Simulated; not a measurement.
# Structure of Rb₂SiAs₂

Rb₂SiAs₂, orthorhombic, space group Ibam (No. 72); a = 7.396 Å, b = 13.975 Å and c = 6.476 Å. The picture shows the structure after relaxing cell and atoms with PBE.

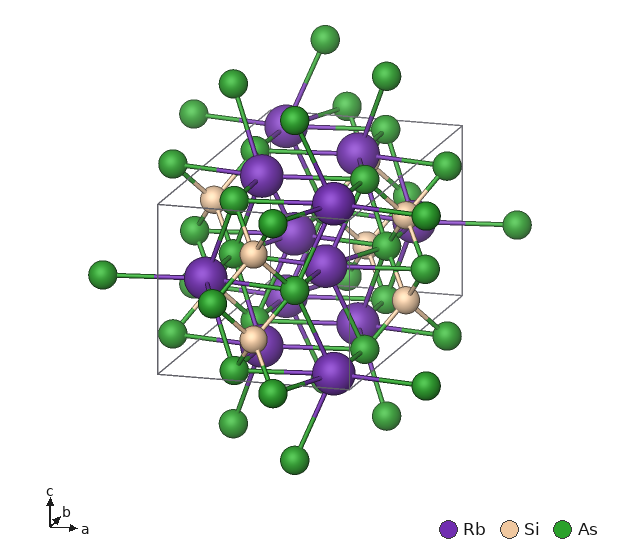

The frame is the conventional cell. Atoms beyond the cell are drawn where they complete the neighbours of those inside.

## Questions

1. How many As atoms surround each Rb, and how far away?
2. How many As atoms surround each Si, and how far away?

## Answers

1. Six As, 3.55–3.82 Å away.
2. Four As, 2.41 Å away.

Whether Rb₂SiAs₂ takes this structure at room conditions isn't tested here.

The run (cell relaxation, PBE, Rb2SiAs2, 10 atoms, k-mesh 6×6×6, cutoff 420 eV) took 4 min on 1 thread of AMD EPYC 7R43 (Zen 3), shared host.
